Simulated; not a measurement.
# BH₄ (quartet): one geometry, many settings

Aim: run BH₄ (quartet) at one geometry under a spread of methods and options, and see what each costs and gives.

The runs use an electronic-structure code, Gaussian basis; the settings change from run to run.

19 further runs of the same task are left out: 6 that didn't finish, 13 set aside as unsound or not needed.

## Step 1: What is computed

The geometry is a PBE0/def2-TZVP stationary point (not a proven minimum) of the parent state, kept for this charge and spin.

5 atoms, charge 0, spin multiplicity 4.

Atoms are counted from 1 here; the program's logs count them from 0.

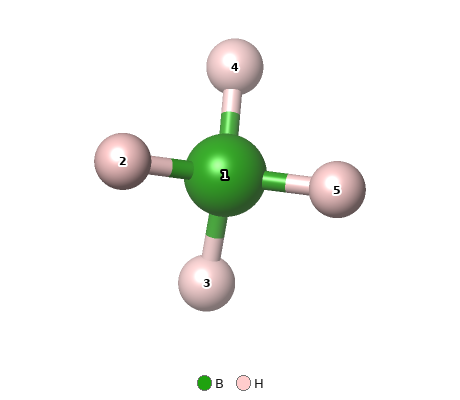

The geometry (boron green, hydrogen pink); atoms are numbered from 1 in the order of the file.

## Step 2: MP2 on UHF/6-31G

The input, in.yaml:

```yaml
crystal:
  periodic: [false, false, false]
  atoms:
    - {symbol: B, position_ang: [0.000000, 0.000000, 0.000000]}
    - {symbol: H, position_ang: [0.414685, 0.812495, 0.810653]}
    - {symbol: H, position_ang: [-0.424327, -0.807694, 0.810461]}
    - {symbol: H, position_ang: [-0.412812, 0.808646, -0.815443]}
    - {symbol: H, position_ang: [0.422454, -0.813448, -0.805671]}
basis:
  gaussian: {orbitals: 6-31G}
magnetization: {spin_polarized: true, initial_magnetization: 3}
correlation: {method: mp2, electrons: outside_noble_gas}
accuracy: high
scf: {lower_state_search: off}
output: {forces: true}
```

The run is started by

```sh
$ dft run in.yaml --threads 1 --pin off --events-out ev --progress --plain --max-ram 2393MiB
```

Log:

```text
Functional definition: HF
  name "HF"
  cite "Fock, Z. Phys. 61, 126 (1930) doi:10.1007/BF01340294"
  parent pbe
  exchange = exact_x
  correlation = 0
these checks for a lower state are left out or cut short: starts, cluster_reference, orbital_swaps, neighbouring_geometries, increment
410 factors; integrals over basis functions are off by at most 2.4e-9 eV
mean field evaluation 1: about -721.6925 eV, gradient 8.9e0 eV
mean field evaluation 2: about -721.6986 eV, gradient 8.9e0 eV
mean field evaluation 4: about -722.5848 eV, gradient 1.2e0 eV
mean field evaluation 8: about -722.6665 eV, gradient 1.4e-3 eV
mean field -722.66632170 eV, -26.5574974816 hartree, gradient 1.6e-8 eV, S^2 3.752723; 0 other end points of the search recorded, 0 dependent functions left out
1 core orbitals not correlated: weight in the atoms' cores, before any rotation towards them, 1.000 or more for the frozen orbitals, at most 0.000 for the correlated occupied ones
reference -722.66632170 eV, -26.5574974816 hartree; 5, 2 occupied and 11, 14 virtual orbitals, 410 factors
second order -1.45357406 eV of doubles, -0.00000000 eV of singles
the calculation of the forces begins
mean field evaluation 16: about -722.6663 eV, gradient 1.6e-8 eV
Total energy: -724.11989576 eV, -26.6109153430 hartree
Atom 0 at     0.000000     0.000000     0.000000 Å, force    -2.925497     0.003329    -0.017410 eV/Å
Atom 1 at     0.414685     0.812495     0.810653 Å, force     0.148364     4.068060     4.045182 eV/Å
Atom 2 at    -0.424327    -0.807694     0.810461 Å, force     1.291727    -0.453365     0.462271 eV/Å
Atom 3 at    -0.412812     0.808646    -0.815443 Å, force     1.298165     0.450418    -0.446859 eV/Å
Atom 4 at     0.422454    -0.813448    -0.805671 Å, force     0.187241    -4.068442    -4.043184 eV/Å
Dipole moment:     0.062094    -0.000071     0.000370 e Å
Checks for a lower state left out: starts, cluster_reference, orbital_swaps, neighbouring_geometries, increment
```

Wall time 0.12 s (1 thread of AMD EPYC 9R45, shared host).

From the report: ⟨S²⟩ of the determinant 3.753 (pure quartet: 3.75).

## Step 3: BCCD on UHF/6-31G

in.yaml: that of step 2 with these lines changed.

```diff
@@ -11,5 +11,2 @@
 magnetization: {spin_polarized: true, initial_magnetization: 3}
-correlation: {method: mp2, electrons: outside_noble_gas}
-accuracy: high
-scf: {lower_state_search: off}
-output: {forces: true}
+correlation: {method: bccd, electrons: all}
```

Launched as before.

Log:

```text
Functional definition: HF
  name "HF"
  cite "Fock, Z. Phys. 61, 126 (1930) doi:10.1007/BF01340294"
  parent pbe
  exchange = exact_x
  correlation = 0
254 factors; integrals over basis functions are off by at most 2.5e-4 eV
mean field evaluation 1: about -721.6925 eV, gradient 8.9e0 eV
mean field evaluation 2: about -721.6986 eV, gradient 8.9e0 eV
mean field evaluation 4: about -722.5847 eV, gradient 1.2e0 eV
mean field evaluation 8: about -722.6664 eV, gradient 1.4e-3 eV
mean field evaluation 16: about -722.6478 eV, gradient 4.2e-1 eV
mean field evaluation 32: about -722.2951 eV, gradient 2.4e0 eV
mean field evaluation 64: about -722.6662 eV, gradient 5.1e-4 eV
mean field -722.66625129 eV, -26.5574948940 hartree, gradient 2.5e-6 eV, S^2 3.752723; 3 other end points of the search recorded, 0 dependent functions left out
reference -722.66625129 eV, -26.5574948940 hartree; 6, 3 occupied and 11, 14 virtual orbitals, 254 factors
second order -1.48757215 eV of doubles, -0.00000000 eV of singles
cycle   1  -1.84159611 eV  change   -3.5e-1 eV  update   4.9e-2
cycle   2  -2.01619373 eV  change   -1.7e-1 eV  update   2.5e-2
cycle   3  -2.03706319 eV  change   -2.1e-2 eV  update   1.2e-2
cycle   4  -2.04289373 eV  change   -5.8e-3 eV  update   5.4e-3
cycle   5  -2.04167219 eV  change    1.2e-3 eV  update   2.1e-3
cycle   6  -2.04319670 eV  change   -1.5e-3 eV  update   7.2e-4
cycle   7  -2.04296699 eV  change    2.3e-4 eV  update   2.4e-4
cycle   8  -2.04288490 eV  change    8.2e-5 eV  update   6.5e-5
cycle   9  -2.04291991 eV  change   -3.5e-5 eV  update   1.6e-5
cycle  10  -2.04291003 eV  change    9.9e-6 eV  update   5.2e-6
Total energy: -724.70916132 eV, -26.6325704529 hartree
```

It took 0.21 s on 1 thread of AMD EPYC 9R45, shared host.

From the report: ⟨S²⟩ of the determinant 3.753 (pure quartet: 3.75); correlation -2.0429 eV; largest double amplitude 0.08.

## Step 4: BCCD(T) on ROHF/6-31G

in.yaml: that of step 3 with these lines changed.

```diff
@@ -10,3 +10,5 @@
   gaussian: {orbitals: 6-31G}
-magnetization: {spin_polarized: true, initial_magnetization: 3}
-correlation: {method: bccd, electrons: all}
+magnetization: {spin_polarized: false, initial_magnetization: 3}
+correlation: {method: bccd_t, electrons: all}
+accuracy: high
+output: {forces: true}
```

The command is unchanged.

Log:

```text
Functional definition: HF
  name "HF"
  cite "Fock, Z. Phys. 61, 126 (1930) doi:10.1007/BF01340294"
  parent pbe
  exchange = exact_x
  correlation = 0
410 factors; integrals over basis functions are off by at most 2.4e-9 eV
mean field evaluation 1: about -721.5477 eV, gradient 1.1e1 eV
mean field evaluation 2: about -721.5529 eV, gradient 1.1e1 eV
mean field evaluation 4: about -722.5625 eV, gradient 1.3e0 eV
mean field evaluation 8: about -722.6204 eV, gradient 3.6e-2 eV
mean field evaluation 16: about -722.4087 eV, gradient 3.2e0 eV
mean field evaluation 32: about -722.5930 eV, gradient 9.7e-1 eV
mean field evaluation 64: about -722.6204 eV, gradient 1.3e-3 eV
mean field -722.62042824 eV, -26.5558109283 hartree, gradient 1.4e-8 eV, S^2 3.750000; 3 other end points of the search recorded, 0 dependent functions left out
reference -722.62042824 eV, -26.5558109283 hartree; 6, 3 occupied and 11, 14 virtual orbitals, 410 factors
second order -1.49525354 eV of doubles, -0.03624652 eV of singles
cycle   1  -1.88736633 eV  change   -3.6e-1 eV  update   5.0e-2
cycle   2  -2.06052938 eV  change   -1.7e-1 eV  update   2.6e-2
cycle   3  -2.08369955 eV  change   -2.3e-2 eV  update   1.2e-2
cycle   4  -2.08876880 eV  change   -5.1e-3 eV  update   5.7e-3
cycle   5  -2.08770365 eV  change    1.1e-3 eV  update   2.2e-3
cycle   6  -2.08893100 eV  change   -1.2e-3 eV  update   7.9e-4
cycle   7  -2.08888650 eV  change    4.4e-5 eV  update   2.5e-4
cycle   8  -2.08878529 eV  change    1.0e-4 eV  update   6.7e-5
cycle   9  -2.08881720 eV  change   -3.2e-5 eV  update   1.6e-5
cycle  10  -2.08880764 eV  change    9.6e-6 eV  update   4.8e-6
cycle  11  -2.08880719 eV  change    4.4e-7 eV  update   1.7e-6
cycle  12  -2.08880711 eV  change    7.8e-8 eV  update   7.9e-7
cycle  13  -2.08880701 eV  change    1.1e-7 eV  update   2.1e-7
cycle  14  -2.08880690 eV  change    1.1e-7 eV  update   6.8e-8
cycle  15  -2.08880685 eV  change    5.3e-8 eV  update   2.4e-8
cycle  16  -2.08880687 eV  change   -2.4e-8 eV  update   1.5e-8
cycle  17  -2.08880702 eV  change   -1.5e-7 eV  update   6.4e-8
cycle  18  -2.08880709 eV  change   -7.1e-8 eV  update   3.0e-8
cycle  19  -2.08880711 eV  change   -1.4e-8 eV  update   1.1e-8
cycle  20  -2.08880711 eV  change    1.8e-9 eV  update   4.2e-9
cycle  21  -2.08880710 eV  change    2.3e-9 eV  update   1.1e-9
cycle  22  -2.08880710 eV  change   5.9e-10 eV  update  3.4e-10
perturbative correction -0.03222054 eV, -0.0011840831 hartree
the calculation of the forces begins
Total energy: -724.74145589 eV, -26.6337572565 hartree
Atom 0 at     0.000000     0.000000     0.000000 Å, force    -2.849895     0.003243    -0.016960 eV/Å
Atom 1 at     0.414685     0.812495     0.810653 Å, force     0.214459     3.931808     3.910200 eV/Å
Atom 2 at    -0.424327    -0.807694     0.810461 Å, force     1.186566    -0.722056     0.732056 eV/Å
Atom 3 at    -0.412812     0.808646    -0.815443 Å, force     1.196834     0.719344    -0.717872 eV/Å
Atom 4 at     0.422454    -0.813448    -0.805671 Å, force     0.252035    -3.932339    -3.907424 eV/Å
Dipole moment:     0.066482    -0.000076     0.000396 e Å
```

It took 0.51 s on 1 thread of AMD EPYC 9R45, shared host.

From the report: correlation -2.1210 eV; largest double amplitude 0.08.

## Step 5: CCSD on UHF/def2-TZVP

in.yaml: that of step 4 with these lines changed.

```diff
@@ -9,6 +9,4 @@
 basis:
-  gaussian: {orbitals: 6-31G}
-magnetization: {spin_polarized: false, initial_magnetization: 3}
-correlation: {method: bccd_t, electrons: all}
-accuracy: high
-output: {forces: true}
+  gaussian: {orbitals: def2-TZVP}
+magnetization: {spin_polarized: true, initial_magnetization: 3}
+correlation: {method: ccsd, electrons: valence}
```

Launched as before.

Log:

```text
Functional definition: HF
  name "HF"
  cite "Fock, Z. Phys. 61, 126 (1930) doi:10.1007/BF01340294"
  parent pbe
  exchange = exact_x
  correlation = 0
390 factors; integrals over basis functions are off by at most 9.1e-4 eV
mean field evaluation 1: about -722.6349 eV, gradient 1.0e1 eV
mean field evaluation 2: about -722.6372 eV, gradient 1.0e1 eV
mean field evaluation 4: about -723.6747 eV, gradient 1.3e0 eV
mean field evaluation 8: about -723.7466 eV, gradient 1.3e-1 eV
mean field evaluation 16: about -723.7160 eV, gradient 7.1e-1 eV
mean field evaluation 32: about -723.7467 eV, gradient 1.2e-1 eV
mean field evaluation 64: about -722.0202 eV, gradient 5.5e-3 eV
mean field evaluation 96: about -720.8584 eV, gradient 7.8e-3 eV
mean field evaluation 128: about -719.1282 eV, gradient 7.7e0 eV
mean field evaluation 160: about -722.0561 eV, gradient 1.6e0 eV
mean field evaluation 192: about -722.0202 eV, gradient 1.0e-3 eV
mean field -723.74795709 eV, -26.5972468491 hartree, gradient 7.4e-6 eV, S^2 3.755156; 11 other end points of the search recorded, 0 dependent functions left out
determinant -723.74795709 eV, -26.5972468491 hartree, with singles and doubles -727.45070194 eV, -26.7333202124 hartree
determinant -722.02022927 eV, -26.5337540226 hartree, with singles and doubles -725.71900988 eV, -26.6696817029 hartree
determinant -720.85841150 eV, -26.4910580073 hartree, with singles and doubles -724.38578927 eV, -26.6206867492 hartree
determinant -720.70032110 eV, -26.4852482921 hartree, with singles and doubles -724.15153434 eV, -26.6120780396 hartree
1 core orbitals not correlated: weight in the atoms' cores, before any rotation towards them, 1.000 or more for the frozen orbitals, at most 0.000 for the correlated occupied ones
reference -723.74795709 eV, -26.5972468491 hartree; 5, 2 occupied and 49, 52 virtual orbitals, 390 factors
second order -3.00202775 eV of doubles, -0.00000000 eV of singles
cycle   1  -3.66002697 eV  change   -3.0e-1 eV  update   1.8e-2
cycle   2  -3.67118148 eV  change   -1.1e-2 eV  update   6.0e-3
cycle   3  -3.67580665 eV  change   -4.6e-3 eV  update   2.9e-3
cycle   4  -3.67800363 eV  change   -2.2e-3 eV  update   1.3e-3
cycle   5  -3.67844924 eV  change   -4.5e-4 eV  update   6.2e-4
cycle   6  -3.67872147 eV  change   -2.7e-4 eV  update   3.7e-4
cycle   7  -3.67869934 eV  change    2.2e-5 eV  update   2.1e-4
cycle   8  -3.67864892 eV  change    5.0e-5 eV  update   6.8e-5
cycle   9  -3.67863925 eV  change    9.7e-6 eV  update   1.8e-5
cycle  10  -3.67863402 eV  change    5.2e-6 eV  update   6.2e-6
Total energy: -727.42659111 eV, -26.7324341558 hartree
```

Run time: 0.93 s. Hardware: 1 thread of AMD EPYC 9R45, shared host.

From the report: ⟨S²⟩ of the determinant 3.755 (pure quartet: 3.75); correlation -3.6786 eV; T1 0.025; largest double amplitude 0.05.

## Step 6: CCSD/def2-SVPD

in.yaml: that of step 5 with these lines changed.

```diff
@@ -9,4 +9,6 @@
 basis:
-  gaussian: {orbitals: def2-TZVP}
-magnetization: {spin_polarized: true, initial_magnetization: 3}
-correlation: {method: ccsd, electrons: valence}
+  gaussian: {orbitals: def2-SVPD}
+magnetization: {spin_polarized: false, initial_magnetization: 3}
+hamiltonian: {xc: {name: B3LYP}}
+correlation: {method: ccsd, electrons: valence, diis_vectors: 12}
+scf: {omitted_lower_state_checks: [cluster_reference]}
```

Same command.

Log:

```text
Functional definition: B3LYP
  name "B3LYP"
  cite "Stephens, Devlin, Chabalowski & Frisch, J. Phys. Chem. 98, 11623 (1994) doi:10.1021/j100096a001"
  cite "Becke, Phys. Rev. A 38, 3098 (1988) doi:10.1103/PhysRevA.38.3098"
  cite "Lee, Yang & Parr, Phys. Rev. B 37, 785 (1988) doi:10.1103/PhysRevB.37.785"
  cite "Vosko, Wilk & Nusair, Can. J. Phys. 58, 1200 (1980) doi:10.1139/p80-159"
  parameter a0 = 0.2
  parameter ax = 0.72
  parameter ac = 0.81
  exchange = (1 - a0 - ax)*slater_x + ax*b88_x + a0*exact_x
  correlation = (1 - ac)*vwn_rpa_c + ac*lyp_c
these checks for a lower state are left out or cut short: cluster_reference
515 factors; integrals over basis functions are off by at most 9.7e-4 eV
mean field evaluation 1: about -728.4824 eV, gradient 1.4e1 eV
mean field evaluation 2: about -728.4820 eV, gradient 1.4e1 eV
mean field evaluation 4: about -729.2304 eV, gradient 6.5e0 eV
mean field evaluation 8: about -728.8409 eV, gradient 1.0e1 eV
mean field evaluation 16: about -729.5267 eV, gradient 1.0e-3 eV
mean field evaluation 32: about -729.5229 eV, gradient 5.5e-2 eV
mean field evaluation 64: about -729.2199 eV, gradient 6.0e0 eV
mean field -729.52671787 eV, -26.8096123907 hartree, gradient 2.5e-6 eV, S^2 3.750000; 10 other end points of the search recorded, 0 dependent functions left out
1 core orbitals not correlated: weight in the atoms' cores, before any rotation towards them, 1.000 or more for the frozen orbitals, at most 0.000 for the correlated occupied ones
reference -722.56431939 eV, -26.5537489658 hartree; 5, 2 occupied and 46, 49 virtual orbitals, 515 factors
second order -2.98888996 eV of doubles, -0.21912821 eV of singles
cycle   1  -3.62600392 eV  change   -4.2e-1 eV  update   4.6e-2
cycle   2  -3.76265070 eV  change   -1.4e-1 eV  update   1.6e-2
cycle   3  -3.77122310 eV  change   -8.6e-3 eV  update   4.9e-3
cycle   4  -3.77180069 eV  change   -5.8e-4 eV  update   2.0e-3
cycle   5  -3.77144112 eV  change    3.6e-4 eV  update   8.7e-4
cycle   6  -3.77165862 eV  change   -2.2e-4 eV  update   3.8e-4
cycle   7  -3.77171448 eV  change   -5.6e-5 eV  update   2.0e-4
cycle   8  -3.77167276 eV  change    4.2e-5 eV  update   1.3e-4
cycle   9  -3.77166134 eV  change    1.1e-5 eV  update   7.2e-5
cycle  10  -3.77166439 eV  change   -3.1e-6 eV  update   2.6e-5
cycle  11  -3.77165948 eV  change    4.9e-6 eV  update   8.9e-6
cycle  12  -3.77165894 eV  change    5.4e-7 eV  update   3.4e-6
Total energy: -726.33597833 eV, -26.6923548753 hartree
Checks for a lower state left out: cluster_reference
```

Wall time 2.5 s (1 thread of AMD EPYC 9R45, shared host).

From the report: correlation -3.7717 eV; T1 0.024; largest double amplitude 0.04. The orbitals are Kohn-Sham ones, so correlation energy and T1 don't compare with those on Hartree-Fock orbitals.

## Step 7: CCSDT(Q)/B on UHF/cc-pVDZ

The input, in.yaml:

```yaml
crystal:
  periodic: [false, false, false]
  atoms:
    - {symbol: B, position_ang: [0.000000, 0.000000, 0.000000]}
    - {symbol: H, position_ang: [0.414685, 0.812495, 0.810653]}
    - {symbol: H, position_ang: [-0.424327, -0.807694, 0.810461]}
    - {symbol: H, position_ang: [-0.412812, 0.808646, -0.815443]}
    - {symbol: H, position_ang: [0.422454, -0.813448, -0.805671]}
basis:
  gaussian: {orbitals: cc-pVDZ}
magnetization: {spin_polarized: true, initial_magnetization: 3}
correlation: {method: ccsdt_q_b, electrons: outside_noble_gas}
```

Launched as before.

Log:

```text
Functional definition: HF
  name "HF"
  cite "Fock, Z. Phys. 61, 126 (1930) doi:10.1007/BF01340294"
  parent pbe
  exchange = exact_x
  correlation = 0
638 factors; integrals over basis functions are off by at most 1.8e-7 eV
mean field evaluation 1: about -722.3490 eV, gradient 9.5e0 eV
mean field evaluation 2: about -722.3496 eV, gradient 9.5e0 eV
mean field evaluation 4: about -723.3231 eV, gradient 1.2e0 eV
mean field evaluation 8: about -723.4054 eV, gradient 2.8e-3 eV
mean field evaluation 16: about -723.3922 eV, gradient 4.2e-1 eV
mean field evaluation 32: about -723.4031 eV, gradient 4.3e-1 eV
mean field evaluation 64: about -720.4187 eV, gradient 2.1e-3 eV
a density is far from that of the atoms, so the factors are made again for it
670 factors; integrals over basis functions are off by at most 1.7e-7 eV
mean field evaluation 96: about -722.3496 eV, gradient 9.5e0 eV
mean field evaluation 128: about -723.4053 eV, gradient 2.9e-6 eV
mean field evaluation 160: about -720.4187 eV, gradient 1.3e-4 eV
mean field -723.40526823 eV, -26.5846532659 hartree, gradient 2.9e-6 eV, S^2 3.754565; 7 other end points of the search recorded, 0 dependent functions left out
determinant -723.40526823 eV, -26.5846532659 hartree, with singles and doubles -726.66029510 eV, -26.7042732968 hartree
determinant -720.41872107 eV, -26.4748996820 hartree, with singles and doubles -723.96750093 eV, -26.6053149364 hartree
1 core orbitals not correlated: weight in the atoms' cores, before any rotation towards them, 1.000 or more for the frozen orbitals, at most 0.000 for the correlated occupied ones
reference -723.40526823 eV, -26.5846532659 hartree; 5, 2 occupied and 28, 31 virtual orbitals, 670 factors
second order -2.56716916 eV of doubles, -0.00000000 eV of singles
cycle   1  -3.03996197 eV  change   -4.7e-1 eV  update   5.7e-2
cycle   2  -3.31330449 eV  change   -2.7e-1 eV  update   2.8e-2
cycle   3  -3.34317745 eV  change   -3.0e-2 eV  update   1.3e-2
cycle   4  -3.35126922 eV  change   -8.1e-3 eV  update   7.2e-3
cycle   5  -3.35135488 eV  change   -8.6e-5 eV  update   3.7e-3
cycle   6  -3.35272417 eV  change   -1.4e-3 eV  update   1.8e-3
cycle   7  -3.35380634 eV  change   -1.1e-3 eV  update   7.3e-4
cycle   8  -3.35354759 eV  change    2.6e-4 eV  update   2.6e-4
cycle   9  -3.35347587 eV  change    7.2e-5 eV  update   1.0e-4
cycle  10  -3.35355042 eV  change   -7.5e-5 eV  update   4.2e-5
cycle  11  -3.35354475 eV  change    5.7e-6 eV  update   1.5e-5
cycle  12  -3.35353654 eV  change    8.2e-6 eV  update   5.9e-6
cycle  13  -3.35353050 eV  change    6.0e-6 eV  update   2.1e-6
cycle  14  -3.35353140 eV  change   -9.0e-7 eV  update   8.5e-7
cycle  15  -3.35353211 eV  change   -7.1e-7 eV  update   3.3e-7
perturbative correction -0.00268588 eV, -0.0000987043 hartree
Total energy: -726.76148622 eV, -26.7079920020 hartree
```

Wall time 2.7 s (1 thread of AMD EPYC 9R45, shared host).

From the report: ⟨S²⟩ of the determinant 3.755 (pure quartet: 3.75); correlation -3.3562 eV; T1 0.025; largest double amplitude 0.06.

## Step 8: All runs side by side

Where basis and cores are those of an earlier FCI/6-31G run (-724.7210 eV), and the state is the same kind, the miss against it is given.

```csv
level,correlated,functions,energy (eV),from FCI (meV),time
MP2 on UHF/6-31G,outside noble gas,17,-724.1199,601.1,0.12 s
BCCD on UHF/6-31G,all,17,-724.7092,,0.21 s
BCCD(T) on ROHF/6-31G,all,17,-724.7415,,0.51 s
CCSD on UHF/def2-TZVP,valence,55,-727.4266,,0.93 s
CCSD/def2-SVPD (on B3LYP orbitals),valence,52,-726.3360,,2.5 s
CCSDT(Q)/B on UHF/cc-pVDZ,outside noble gas,34,-726.7615,,2.7 s
```

## Step 9: Outcome

| quantity | value |
| --- | --- |
| runs | 6 |
| quickest | MP2 on UHF/6-31G, 0.12 s |
| slowest | CCSDT(Q)/B on UHF/cc-pVDZ, 2.7 s |

**Reading.** Total energies in different bases, with other cores or another treatment of relativity can't be set against each other. CCSDT(Q)/B on UHF/cc-pVDZ took 23 times as long as MP2 on UHF/6-31G; the jobs differ in more than the method.
